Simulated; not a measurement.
## Run report: Al, single-point calculation

The run: single-point calculation of Al (1 atom in the cell). Method and program: DFT, r2SCAN, plane waves, PAW, no spin polarisation.

The structure derives from an entry of the Crystallography Open Database. Figures and captions count atoms from 1; the log counts them from 0 in places.

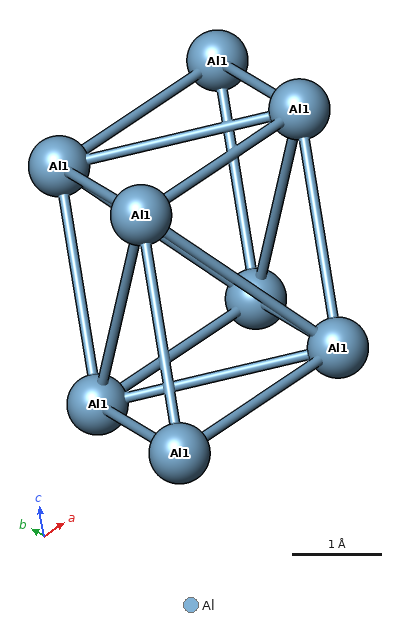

*The structure (ball-and-stick view of the reduced cell, seen slightly off an axis; atoms are numbered from 1 in the order of the input). An atom can appear more than once, as a periodic image.*

## The input
```yaml
crystal:
  lattice:
    - [2.9020752621, -3.377e-07, -0.0018425017]
    - [-1.4510379235, 2.5132714072, 0.0]
    - [1.4496220974, 0.8369397081, 2.2614642465]
  atoms:
    - { symbol: Al, position: [0.0, 0.0, 0.0] }
basis:
  ecutwfc: 500
kpoints:
  mp_grid: { grid: [12, 12, 15] }
hamiltonian:
  xc: r2scan
scf:
  occupations: { method: tetrahedron }
output:
  forces: true
  eigenvalues: true
  stress: true
```

Launched with:
```bash
dft run input.yaml --threads 2 --pin off --max-ram 5120MiB --backend cpu --events-out ev --progress --plain --runs-dir out
```

## Output
```
Warning: output.forces, output.stress, relax.cell or npt_langevin: where a Kohn–Sham band that disperses or a degenerate level is filled in part under the method tetrahedron, the forces or the stress that this run publishes need not agree with its energy (scf.occupations.method in the input reference, under Limitations); prefer a smearing scheme for the forces or the stress
Engine: dft, x86_64-unknown-linux-gnu
Pseudopotentials: kind: paw
Pseudopotential: Al, paw, valence charge 3, recommended cutoff 500 eV (meta_gga), Al.paw
Functional definition: r2SCAN
  parameter k0 = 0.174
  parameter k1 = 0.065
  parameter a1 = 4.9479
  exchange = r2scan_x(k0 = k0, k1 = k1, a1 = a1)
  correlation = r2scan_c
Crystal: 1 atoms, lattice volume = 16.503 Å³
Basis set: ecut = 500 eV, 411 PW (Γ), exchange–correlation on 96×96×96 points (64 copies of the dense FFT grid, shifted against one another)
Bands: 6, of which v1, the nominal top of the filled ones, is band 2 counted from 1 (1 counted from 0)
Symmetry: 4 space group operations
Space group: C2/m (ITA 12), of the structure as read, at distance tolerance 2.5e-5 Å
k-points: 589 of 2160
Non-local potential: Al, projectors of the file, l = 0: 2, l = 1: 2, l = 2: 1
PAW form: soft (Blöchl's): semilocal exchange-correlation on the pseudo side does not see the compensation charge
PAW frozen core: Al, regenerated for the run's functional (the file was generated under x = pbe(κ = 0.804, μ = 0.2195149727645171), c = pbe(β = 0.06672455060314922))
PAW one-centre angular grid: Al, 302 points (default); XC on 160 Gauss nodes
Initial density: superposition of atomic densities (neutral atoms: chi_scale 0, normalization atom), corrected by the library's trained network
Initial wavefunctions: pseudopotential atomic-orbital guess
Functional: x = r2scan, c = r2scan; τ floored in thin density (d = 2e-4 eV/Å³)
SCF iter   1: F=—  HF=-540.394409 eV  |F-HF|=—  |Δ(HF+E_count)|=         —  Δρ=3.60e-3  dr2=2.39e-3  dr2_τ=4.32e-3  ethr=1.77e-3  ⟨swp⟩=5.0  Hψ=32302  notcnv=0
preconditioner: auto → none  [metal: no gap  n_scr=0 (ndim 8)  ℏωp=15.8 eV  f_vac=0.000]
SCF iter   2: F=—  HF=-540.402252 eV  |F-HF|=—  |Δ(HF+E_count)|=   7.84e-3  Δρ=2.38e-3  dr2=1.04e-3  dr2_τ=2.76e-6  ethr=7.96e-5  ⟨swp⟩=2.2  Hψ=11670  notcnv=0  defer=130
SCF iter   3: F=—  HF=-540.402196 eV  |F-HF|=—  |Δ(HF+E_count)|=   5.57e-5  Δρ=9.86e-4  dr2=1.71e-4  dr2_τ=5.15e-7  ethr=3.46e-5  ⟨swp⟩=2.0  Hψ=5722  notcnv=0  defer=130
SCF iter   4: F=—  HF=-540.402191 eV  |F-HF|=—  |Δ(HF+E_count)|=   5.20e-6  Δρ=3.20e-4  dr2=1.73e-5  dr2_τ=2.59e-8  ethr=5.72e-6  ⟨swp⟩=2.0  Hψ=5081  notcnv=0  defer=130
SCF iter   5: F=—  HF=-540.402192 eV  |F-HF|=—  |Δ(HF+E_count)|=   8.80e-7  Δρ=5.36e-5  dr2=4.72e-7  dr2_τ=5.82e-10  ethr=5.76e-7  ⟨swp⟩=2.0  Hψ=5582  notcnv=0  defer=130
SCF iter   6: F=-540.402192 eV  HF=-540.402192 eV  |F-HF|=8.99e-10  |Δ(HF+E_count)|=   1.89e-7  Δρ=5.81e-6  dr2=5.57e-9  dr2_τ=9.26e-12  ethr=3.33e-9  ⟨swp⟩=4.0  Hψ=9140  notcnv=0
SCF 1 converged in 6 iterations: F = -540.402192 eV  dr2 = 5.57e-9
  greatest PAW one-centre occupation: 0.433 electrons in one spin orbital (limit 2), on the Al atom at site 0 (counted from 0), in its partial waves of l = 0
```

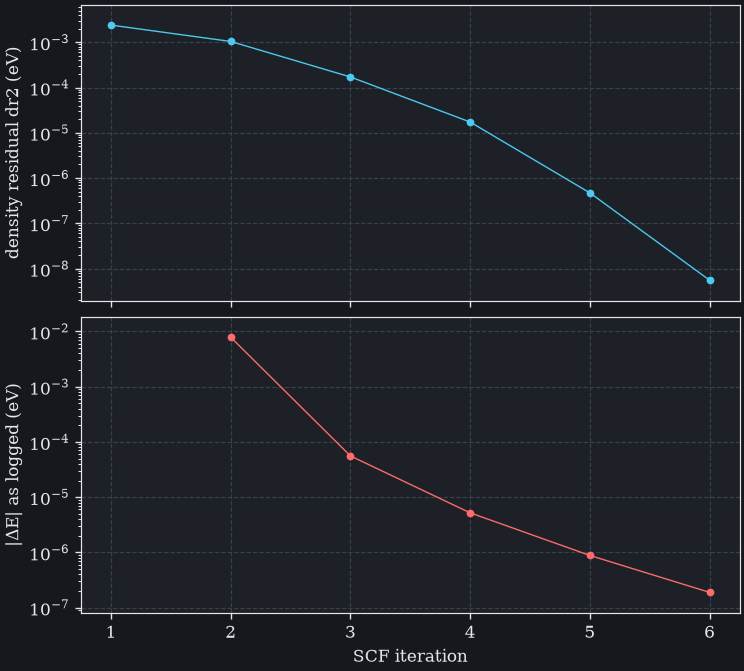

*Convergence of the self-consistent field: density residual dr2 and size of the energy change against the SCF iteration.*

The residual falls at every step.

```
SCF converged after 6 iterations
Stability not checked: this state was not tested for a lower state beside it, because cold or Methfessel-Paxton smearing, or corrected tetrahedra, fill the levels in a way that the test cannot read (fill_not_monotonic; see scf.lower_state_search)
Free energy (F): -540.402192 eV
Harris-Foulkes:  -540.402192 eV  (|F-HF|=8.99e-10)
Internal energy: -540.402192 eV  (E = F + TS)
E sigma→0 (E₀):  -540.402192 eV
Fermi energy:    8.001420 eV
--- Per-component energies (eV) ---
  E_band       = 9.766584
  E_kinetic    = 22.983360
  E_local      = 10.247229  (includes V_loc(G=0)·N_el)
  E_nonlocal   = 9.514166
  E_hartree    = 0.121695
  E_xc         = -36.662843
  E_vxc        = -31.085570  (∫ρ·V_xc dr)
  E_paw        = -473.056073  (= ΣΔE_a)
  E_vpaw       = -3.355728  (= ΣTr[D̂ρ^β])
  E_aug_tail   = -0.000001  (compensation charges beyond the density's cutoff)
  E_vtau       = 1.219740  (kinetic-family band-sum trace: ∫τ·v_τ [+ j·A + Jᵃ·Aᵃ] dr)
  E_ewald      = -73.489618
  E_core_change = -0.060108  (= ΣΔE_core)
  E_smearing   = -0.000000  (= −TS)
  E_closure    = -0.000000  (closes the sum)
  Σ components = -540.402192   (vs F -540.402192, Δ=0.00e0)
--- Forces (eV/Å), atoms counted from 1 ---
  atom   1  Al     0.00000000     0.00000000    -0.00000000
  max |Σ_I F_I| component: 1.93e-34 eV/Å
--- Stress (GPa, compression-positive) ---
       -4.466974       0.027318      -0.012178
        0.027318      -4.498519      -0.007031
       -0.012178      -0.007031      -0.274141
  P = ⅓ Tr σ = -3.0799 GPa (-30.799 kbar)
--- Band table (eV; the first three rows and the last of 589) ---
  k-point 0: bands = ["-3.8650", "20.7355", "20.7498", "22.2432", "22.6426", "22.6712"]
  k-point 1: bands = ["-3.7286", "20.3088", "20.3217", "20.4586", "23.2948", "23.3235"]
  k-point 2: bands = ["-3.3202", "17.5860", "19.6568", "19.6677", "23.2519", "24.5888"]
  k-point 588: bands = ["2.7249", "3.4790", "19.0857", "20.0373", "20.7263", "20.9633"]
```

## Results in brief

| quantity | value |
| --- | --- |
| outcome | converged |
| space group (tolerance 0.01 Å) | R-3m (166) |
| electrons treated | 3 |
| free energy | −540.4022 eV |
| Fermi energy | 8.001 eV |
| gap on the k-point mesh | none (metallic) |
| pressure | −3.08 GPa |
| largest force (length of the vector) | under 0.001 eV/Å |
| hardware | 2 threads of Intel Xeon (Sapphire Rapids), 32 GiB of memory available, shared host |
| wall time | 2.7 s (CPU time 5.2 s) |
| peak memory | 0.49 GiB |

Settings chosen away from the usual ones: scf.occupations.width removed; scf.occupations.method set to tetrahedron (from gaussian). The program warns: forces and stress from tetrahedron occupations may miss the slope of the energy.
